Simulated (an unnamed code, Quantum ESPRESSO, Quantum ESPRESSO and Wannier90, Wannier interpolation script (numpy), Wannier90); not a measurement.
# CdAg: spin Hall conductivity from Wannier functions

Aim: the intrinsic spin Hall conductivity of CdAg and its change with filling.

Main program and level: Quantum ESPRESSO and Wannier90; PBE, plane waves, spinors with spin–orbit coupling; Wannier interpolation.

### 1. Starting point

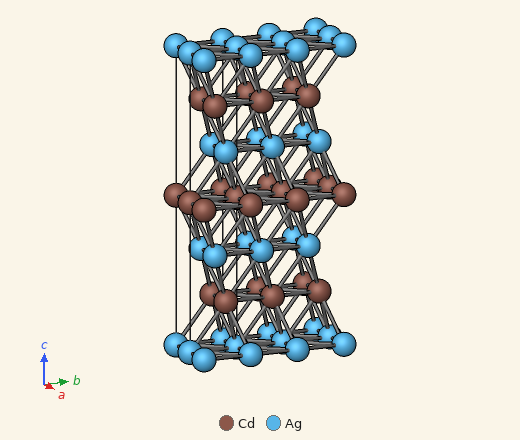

Start, viewed slightly off an axis; cadmium brown, silver blue. 2×3×1 cells are drawn. This picture shows the conventional cell, with its axes. Some periodic images of atoms are drawn too.

The cell is taken from the Materials Project. The cell comes from a database of computed structures and need not be a phase that has been made.

### 2. Self-consistent run

A spin Hall current needs spin–orbit coupling here, so the states are spinors from the start. The run fixes the density and the energy scale for the windows of the Wannier step.

Input file scf.in:

```
&control
  calculation = 'scf', prefix = 'w', outdir = './tmp', pseudo_dir = './pseudo'
/
&system
  ibrav = 0, nat = 2, ntyp = 2
  ecutwfc = 87
  occupations = 'smearing', smearing = 'fd', degauss = 0.003675
  nbnd = 55
  noncolin = .true., lspinorb = .true.
/
&electrons
  conv_thr = 1e-09, mixing_beta = 0.4, mixing_mode = 'plain', electron_maxstep = 100
/
CELL_PARAMETERS angstrom
 1.51070472 0.87220578 4.78338917
 -1.51070472 0.87220578 4.78338917
 0.00000000 -1.74441156 4.78338917
ATOMIC_SPECIES
 Cd 1.0 Cd.upf
 Ag 1.0 Ag.upf
ATOMIC_POSITIONS crystal
 Cd 0.50000000 0.50000000 0.50000000
 Ag 0.00000000 0.00000000 0.00000000
K_POINTS automatic
 8 8 8 0 0 0
```

Command:

```
OMP_NUM_THREADS=1 mpirun -n 4 pw.x -nk 4 -in scf.in > scf.out
```

The program printed:

```text
[excerpt: banner, timings and solver notes left out]
Program PWSCF v.7.5 starts
     bravais-lattice index     =            0
     lattice parameter (alat)  =       9.6216  a.u.
     unit-cell volume          =     255.2008 (a.u.)^3
     number of atoms/cell      =            2
     number of atomic types    =            2
     number of electrons       =        39.00
     number of Kohn-Sham states=           55
     kinetic-energy cutoff     =      87.0000  Ry
     charge density cutoff     =     348.0000  Ry
     scf convergence threshold =      1.0E-09
     mixing beta               =       0.4000
     number of iterations used =            8  plain     mixing
     Exchange-correlation= PBE
                           (   1   4   3   4   0   0   0)
     Non magnetic calculation with spin-orbit
     celldm(1)=   9.621617  celldm(2)=   0.000000  celldm(3)=   0.000000
     celldm(4)=   0.000000  celldm(5)=   0.000000  celldm(6)=   0.000000
     crystal axes: (cart. coord. in units of alat)
               a(1) = (   0.296709   0.171305   0.939478 )
               a(2) = (  -0.296709   0.171305   0.939478 )
               a(3) = (   0.000000  -0.342610   0.939478 )
     reciprocal axes: (cart. coord. in units 2 pi/alat)
               b(1) = (  1.685154  0.972924  0.354807 )
               b(2) = ( -1.685154  0.972924  0.354807 )
               b(3) = (  0.000000 -1.945848  0.354807 )
     PseudoPot. # 1 for Cd read from file:
     ./pseudo/Cd.upf
     Pseudo is Norm-conserving + core correction, Zval = 20.0
     Generated using ONCVPSP code by D. R. Hamann
     PseudoPot. # 2 for Ag read from file:
     ./pseudo/Ag.upf
     Pseudo is Norm-conserving + core correction, Zval = 19.0
     Generated using ONCVPSP code by D. R. Hamann
     atomic species   valence    mass     pseudopotential
     Cd               20.00     1.00000     Cd( 1.00)
     Ag               19.00     1.00000     Ag( 1.00)
     12 Sym. Ops., with inversion, found
   Cartesian axes
     site n.     atom                  positions (alat units)
         1        Cd     tau(   1) = (   0.0000000   0.0000000   1.4092167  )
         2        Ag     tau(   2) = (   0.0000000   0.0000000   0.0000000  )
     number of k points=    65  Fermi-Dirac smearing, width (Ry)=  0.0037
                       cart. coord. in units 2pi/alat
        k(    1) = (   0.0000000   0.0000000   0.0000000), wk =   0.0019531
        k(    2) = (   0.0000000  -0.2432310   0.0443509), wk =   0.0117188
[... cut ...]
   -45.8144 -45.8144 -42.7834 -42.7834 -37.7142 -37.7142 -37.6418 -37.6418
     6.8384   6.8384   6.9731   6.9731   7.5939   7.5939   7.7397   7.7397
     8.0055   8.0055   9.4919   9.4919  10.4928  10.4928  11.4373  11.4373
    11.6094  11.6094  11.9781  11.9781  12.3427  12.3427  12.5530  12.5530
    25.0967  25.0967  26.7642  26.7642  27.6438  27.6438  29.3486  29.3486
    30.3726  30.3726  31.7783  31.7783  33.1415  33.1415  34.4802
          k = 1.4745 0.6081-0.1774 (  3494 PWs)   bands (ev):
   -86.5644 -86.5644 -75.7830 -75.7830 -51.6555 -51.6555 -45.8402 -45.8402
   -45.8157 -45.8157 -42.7886 -42.7886 -37.7175 -37.7175 -37.6541 -37.6541
     6.8998   6.8998   6.9878   6.9878   7.5217   7.5217   7.8062   7.8062
     7.9209   7.9209   9.9166   9.9166  10.9888  10.9888  11.4028  11.4028
    11.9020  11.9020  12.2955  12.2955  12.4993  12.4993  12.7237  12.7237
    25.2589  25.2589  25.4367  25.4367  26.4561  26.4561  26.6589  26.6589
    29.9858  29.9858  30.2061  30.2061  32.9661  32.9661  33.3895
          k = 0.0000 0.0000-0.5322 (  3488 PWs)   bands (ev):
   -86.5656 -86.5656 -75.7853 -75.7853 -51.6504 -51.6504 -45.8273 -45.8273
   -45.8133 -45.8133 -42.7803 -42.7803 -37.7125 -37.7125 -37.6344 -37.6344
     6.7473   6.7473   6.9477   6.9477   7.5537   7.5537   7.8293   7.8293
     8.0979   8.0979   9.4147   9.4147  10.0282  10.0282  11.3500  11.3500
    11.4106  11.4106  11.9014  11.9014  12.3040  12.3040  12.5197  12.5197
    25.4729  25.4729  25.8345  25.8345  30.8768  30.8768  31.6265  31.6265
    31.7232  31.7232  32.2492  32.2492  32.6350  32.6350  32.8637
     the Fermi energy is    16.4778 ev
!    total energy              =    -660.62203530 Ry
     estimated scf accuracy    <          2.8E-11 Ry
     smearing contrib. (-TS)   =      -0.00038340 Ry
     internal energy E=F+TS    =    -660.62165191 Ry
     The total energy is F=E-TS. E is the sum of the following terms:
     one-electron contribution =    -294.54813747 Ry
     hartree contribution      =     165.08567165 Ry
     xc contribution           =     -94.79592138 Ry
     ewald contribution        =    -436.36326471 Ry
     convergence has been achieved in  10 iterations
     XML data file, charge density, pseudopotentials, collected wavefunctions
     Called by init_run:
     Called by electrons:
     Called by c_bands:
     Called by *egterg:
     Called by h_psi:
                                        0.00s GPU  (     699 calls)
     General routines
     Parallel routines
=------------------------------------------------------------------------------=
   JOB DONE.
=------------------------------------------------------------------------------=
=------------------------------------------------------------------------------=
   JOB DONE.
=------------------------------------------------------------------------------=
```

Wall time 4.2 min (4 MPI ranks of Arm Neoverse V1, shared host).

Numbers from this step:

| Property | Result |
| --- | --- |
| Fermi energy | 16.48 eV |

The run, held to time reversal, converged; its Fermi energy lies at 16.48 eV on this program's zero.

### 3. Reference path

A path that lies mostly off the mesh serves as the test of the interpolation.

Input file bands.in:

```
&control
  calculation = 'bands', prefix = 'w', outdir = './tmp', pseudo_dir = './pseudo', verbosity = 'low'
/
&system
  ibrav = 0, nat = 2, ntyp = 2
  ecutwfc = 87
  occupations = 'smearing', smearing = 'fd', degauss = 0.003675
  nbnd = 55
  noncolin = .true., lspinorb = .true.
/
&electrons
  conv_thr = 1e-09, mixing_beta = 0.4, mixing_mode = 'plain', electron_maxstep = 100, diago_full_acc = .true.
/
CELL_PARAMETERS angstrom
 1.51070472 0.87220578 4.78338917
 -1.51070472 0.87220578 4.78338917
 0.00000000 -1.74441156 4.78338917
ATOMIC_SPECIES
 Cd 1.0 Cd.upf
 Ag 1.0 Ag.upf
ATOMIC_POSITIONS crystal
 Cd 0.50000000 0.50000000 0.50000000
 Ag 0.00000000 0.00000000 0.00000000
K_POINTS crystal_b
6
 0.00000000 0.00000000 0.00000000 10
 0.50000000 0.50000000 0.50000000 10
 0.81116795 0.18883205 0.50000000 10
 0.50000000 -0.18883205 0.18883205 10
 0.50000000 0.00000000 -0.00000000 10
 0.00000000 0.00000000 0.00000000 10
```

Command:

```
OMP_NUM_THREADS=1 mpirun -n 4 pw.x -nk 4 -in bands.in > bands.out
```

The program printed:

```text
[excerpt: banner, timings and solver notes left out]
[banner, memory and clock lines left out]
     bravais-lattice index     =            0
     lattice parameter (alat)  =       9.6216  a.u.
     unit-cell volume          =     255.2008 (a.u.)^3
     number of atoms/cell      =            2
     number of atomic types    =            2
     number of electrons       =        39.00
     number of Kohn-Sham states=           55
     kinetic-energy cutoff     =      87.0000  Ry
     charge density cutoff     =     348.0000  Ry
     Exchange-correlation= PBE
[...]
-86.5661 -86.5661 -75.7854 -75.7854 -51.6507 -51.6507 -45.8276 -45.8276
   -45.8140 -45.8140 -42.7802 -42.7802 -37.7122 -37.7122 -37.6345 -37.6345
     6.7134   6.7134   6.9299   6.9299   7.5289   7.5289   7.7113   7.7113
     7.8913   7.8913   8.0405   8.0405  10.7642  10.7642  11.4755  11.4755
    11.9601  11.9601  12.3616  12.3616  12.6119  12.6119  14.9891  14.9891
    17.8962  17.8962  29.9179  29.9179  30.6045  30.6045  31.1594  31.1594
    31.1695  31.1695  33.3310  33.3310  33.7017  33.7017  34.6151
     XML data file, pseudopotentials, collected wavefunctions
                                        0.00s GPU  (     515 calls)
                                        0.00s GPU  (     515 calls)
```

It took 2.2 min on 4 MPI ranks; 9 min of CPU time.

### 4. Non-self-consistent run

This interface needs every point of a uniform mesh, without symmetry, and many empty states for the outer window.

Input file nscf.in:

```
&control
  calculation = 'nscf', prefix = 'w', outdir = './tmp', pseudo_dir = './pseudo', verbosity = 'low'
/
&system
  ibrav = 0, nat = 2, ntyp = 2
  ecutwfc = 87
  occupations = 'smearing', smearing = 'fd', degauss = 0.003675
  nbnd = 90
  noncolin = .true., lspinorb = .true.
  nosym = .true., noinv = .true.
/
&electrons
  conv_thr = 1e-09, mixing_beta = 0.4, mixing_mode = 'plain', electron_maxstep = 100, diago_full_acc = .true.
/
CELL_PARAMETERS angstrom
 1.51070472 0.87220578 4.78338917
 -1.51070472 0.87220578 4.78338917
 0.00000000 -1.74441156 4.78338917
ATOMIC_SPECIES
 Cd 1.0 Cd.upf
 Ag 1.0 Ag.upf
ATOMIC_POSITIONS crystal
 Cd 0.50000000 0.50000000 0.50000000
 Ag 0.00000000 0.00000000 0.00000000
K_POINTS crystal
125
 0.0000000000 0.0000000000 0.0000000000 0.00800000
 0.0000000000 0.0000000000 0.2000000000 0.00800000
 0.0000000000 0.0000000000 0.4000000000 0.00800000
 ... (the rest of the uniform mesh)
```

Command:

```
OMP_NUM_THREADS=1 mpirun -n 4 pw.x -nk 4 -in nscf.in > nscf.out
```

The program printed:

```text
[excerpt: banner, timings and solver notes left out]
[banner, memory and clock lines left out]
     bravais-lattice index     =            0
     lattice parameter (alat)  =       9.6216  a.u.
     unit-cell volume          =     255.2008 (a.u.)^3
     number of atoms/cell      =            2
     number of atomic types    =            2
     number of electrons       =        39.00
     number of Kohn-Sham states=           90
     kinetic-energy cutoff     =      87.0000  Ry
     charge density cutoff     =     348.0000  Ry
[...]
Dense  grid:    27995 G-vectors     FFT dimensions: (  60,  60,  60)
     The potential is recalculated from file :
     ./tmp/w.save/charge-density
     Starting wfcs are   40 randomized atomic wfcs +   50 random wfcs
     Band Structure Calculation
     End of band structure calculation
     Number of k-points >= 100: set verbosity='high' to print the bands.
     the Fermi energy is    16.3806 ev
     (compare with:    16.4778 eV, computed in scf)
     XML data file, pseudopotentials, collected wavefunctions
                                        0.00s GPU  (    1338 calls)
                                        0.00s GPU  (    1338 calls)
```

Elapsed: 12 min, on 4 MPI ranks.

### 5. The interface to Wannier90

Overlaps between neighbouring points give spreads and the position operator; the spin matrices serve the spin current.

Input file pw2wan.in:

```
&inputpp
  outdir = './tmp', prefix = 'w', seedname = 'w'
  write_mmn = .true., write_amn = .true., write_spn = .true., spn_formatted = .true.
/
```

Command:

```
OMP_NUM_THREADS=1 mpirun -n 4 pw2wannier90.x -in pw2wan.in > pw2wannier90.out
```

The program printed:

```text
[excerpt: banner, timings and solver notes left out]
[banner, memory and clock lines left out]
     Reading nscf_save data
     ./tmp/w.save/
     IMPORTANT: XC functional enforced from input :
     Exchange-correlation= PBE
                           (   1   4   3   4   0   0   0)
     Any further DFT definition will be discarded
     Please, verify this is what you really want
     Reading collected, re-writing distributed wavefunctions
      Spin CASE ( non-collinear )
  Wannier mode is: standalone
  -----------------
  *** Reading nnkp
  -----------------
[...]
0.000000    0.000000    1.409217  1  1  1    1.000000
[... cut ...]
  *** Compute  A projections
  Number of local k points =      125
  AMN calculated
  ---------------
  *** Compute  M
  ---------------
  Number of local k points =      125
  MMN calculated
  ------------------
  *** Compute  Spin
  ------------------
  Number of local k points =      125
  SPIN calculated
  *** Orbital terms are not computed
  *** SHC terms are not computed
  ----------------
  *** Write bands
  ----------------
  *** Plot info is not printed
  *** Parity info is not printed
  ------------
  *** Stop pp
  ------------
     Internal routines:
     Internal routines:
```

The job ended after 98 s (4 MPI ranks; 6.5 min of CPU time).

### 6. Subspace and localisation

Wannier90 first disentangles the subspace, then fixes the gauge.

Input file w.win:

```
num_wann = 36
num_bands = 74
exclude_bands = 1-16
dis_win_max = 52.47
dis_froz_max = 19.48
dis_num_iter = 200
dis_conv_tol = 1e-7
dis_mix_ratio = 0.8
num_iter = 200
conv_tol = 1e-6
conv_window = 4
num_print_cycles = 50
guiding_centres = true
spinors = true
spn_formatted = true
write_u_matrices = true
begin projections
f=0.500000,0.500000,0.500000:s;p;d
f=0.000000,0.000000,0.000000:s;p;d
end projections
begin unit_cell_cart
ang
 1.51070472 0.87220578 4.78338917
 -1.51070472 0.87220578 4.78338917
 0.00000000 -1.74441156 4.78338917
end unit_cell_cart
begin atoms_frac
Cd 0.50000000 0.50000000 0.50000000
Ag 0.00000000 0.00000000 0.00000000
end atoms_frac
mp_grid = 5 5 5
begin kpoints
 0.0000000000 0.0000000000 0.0000000000
 0.0000000000 0.0000000000 0.2000000000
 0.0000000000 0.0000000000 0.4000000000
 ... (the rest of the uniform mesh)
end kpoints
```

Command:

```
OMP_NUM_THREADS=1 mpirun -n 4 wannier90.x w > wannier90.out
```

The program printed:

```text
[excerpt: banners, tables of k-points and intermediate centres left out]
                                    SYSTEM
                                    ------
                              Lattice Vectors (Ang)
                    a_1     1.510705   0.872206   4.783389
                    a_2    -1.510705   0.872206   4.783389
                    a_3     0.000000  -1.744412   4.783389
                   Unit Cell Volume:      37.81686  (Ang^3)
                        Reciprocal-Space Vectors (Ang^-1)
                    b_1     2.079554   1.200631   0.437848
                    b_2    -2.079554   1.200631   0.437848
                    b_3    -0.000000  -2.401263   0.437848
 *----------------------------------------------------------------------------*
 |   Site       Fractional Coordinate          Cartesian Coordinate (Ang)     |
 +----------------------------------------------------------------------------+
 | cd   1   0.50000   0.50000   0.50000   |    0.00000   0.00000   7.17508    |
 | ag   1   0.00000   0.00000   0.00000   |    0.00000   0.00000   0.00000    |
 *----------------------------------------------------------------------------*
                                ------------
                                K-POINT GRID
                                ------------
             Grid size =  5 x  5 x  5      Total points =  125
 *---------------------------------- MAIN ------------------------------------*
 |  Number of Wannier Functions               :                36             |
 |  Number of Objective Wannier Functions     :                36             |
 |  Number of input Bloch states              :                74             |
[... cut ...]
  WF centre and spread    4  (  0.016318, -0.069481,  6.549514 )     1.12576306
  WF centre and spread    5  ( -0.657505, -0.178017,  7.079536 )     1.05870323
  WF centre and spread    6  ( -0.660377, -0.137143,  7.216463 )     1.05717901
  WF centre and spread    7  (  0.060512,  0.687919,  7.075488 )     1.10303193
  WF centre and spread    8  (  0.102525,  0.685770,  7.162854 )     1.10877252
  WF centre and spread    9  ( -0.007330, -0.009426,  6.701313 )     0.97461323
  WF centre and spread   10  ( -0.005817,  0.012769,  7.727144 )     1.03792822
  WF centre and spread   11  ( -0.012873,  0.001835,  7.240923 )     0.57100200
  WF centre and spread   12  ( -0.006900, -0.002507,  7.135097 )     0.55213268
  WF centre and spread   13  (  0.001137,  0.010790,  7.221511 )     0.55582269
  WF centre and spread   14  (  0.000572,  0.025401,  7.157410 )     0.54662354
  WF centre and spread   15  ( -0.004159, -0.401082,  7.191538 )     0.86729569
  WF centre and spread   16  ( -0.010210, -0.400120,  7.207340 )     0.86459102
  WF centre and spread   17  ( -0.037596,  0.116721,  7.178382 )     0.62983638
  WF centre and spread   18  ( -0.052805,  0.115647,  7.181211 )     0.62850393
  WF centre and spread   19  ( -0.146678, -0.334910,  0.643300 )     1.16914881
  WF centre and spread   20  (  0.569440, -0.307101, -0.292143 )     1.12563651
  WF centre and spread   21  ( -0.178130, -0.285027, -0.666056 )     1.17164078
  WF centre and spread   22  (  0.216182, -0.098137,  0.705031 )     1.17817001
  WF centre and spread   23  (  0.717295, -0.035220,  0.054613 )     1.18906179
  WF centre and spread   24  ( -0.658797, -0.228272, -0.203032 )     1.11350082
  WF centre and spread   25  ( -0.123522,  0.715542, -0.014042 )     1.17614525
  WF centre and spread   26  (  0.125834,  0.691114, -0.183441 )     1.15574438
  WF centre and spread   27  ( -0.079466, -0.227863,  0.019556 )     0.85730623
  WF centre and spread   28  ( -0.008899,  0.008451, -0.380730 )     0.92237275
  WF centre and spread   29  (  0.113966, -0.006273, -0.064691 )     0.71924065
  WF centre and spread   30  ( -0.167583,  0.011519,  0.220106 )     0.83099509
  WF centre and spread   31  ( -0.009151,  0.159952, -0.007342 )     0.78803559
  WF centre and spread   32  (  0.008226,  0.077624,  0.134936 )     0.73274656
  WF centre and spread   33  ( -0.407066,  0.016773,  0.028175 )     0.96176791
  WF centre and spread   34  (  0.016741, -0.306596,  0.007465 )     0.87777798
  WF centre and spread   35  (  0.117451,  0.008493,  0.004803 )     0.70957992
  WF centre and spread   36  ( -0.099934,  0.152101, -0.011612 )     0.75833649
  Sum of centres and spreads (  0.008331,  0.015916,129.140244 )    33.40203789
         Spreads (Ang^2)       Omega I      =    25.656272588
        ================       Omega D      =     0.018569529
                               Omega OD     =     7.727195772
    Final Spread (Ang^2)       Omega Total  =    33.402037888
 Writing checkpoint file w.chk... done
 *---------------------------------------------------------------------------*
 |                               PLOTTING                                    |
 *---------------------------------------------------------------------------*
 *===========================================================================*
 *===========================================================================*
 All done: wannier90 exiting
```

Numbers from this step:

| Quantity | Value |
| --- | --- |
| gauge-invariant spread | 25.66 Å² |
| diagonal spread | 0.01857 Å² |
| off-diagonal spread | 7.727 Å² |
| total spread | 33.40 Å² |

(Part 1 of 2 ends here.)

[Logs and program files are shortened in this print: banners, set-up blocks, solver, clock and traceback lines can be left out without a mark of their own.]

[Logs are printed without paths, hosts, clocks, repeated set-up lines and the standing remarks that a program may print on its own settings, such as how far it seeks lower states.]

[Hosts, paths, dates, database ids (printed as entryN), source tags and the programs' standing remarks are cut or masked in the printed files.]

[Where a cell is said to come from a database of computed structures, the database is the Materials Project.]

[Lattice constants of own cells that a recipe calls measured were typed without a cited source.]
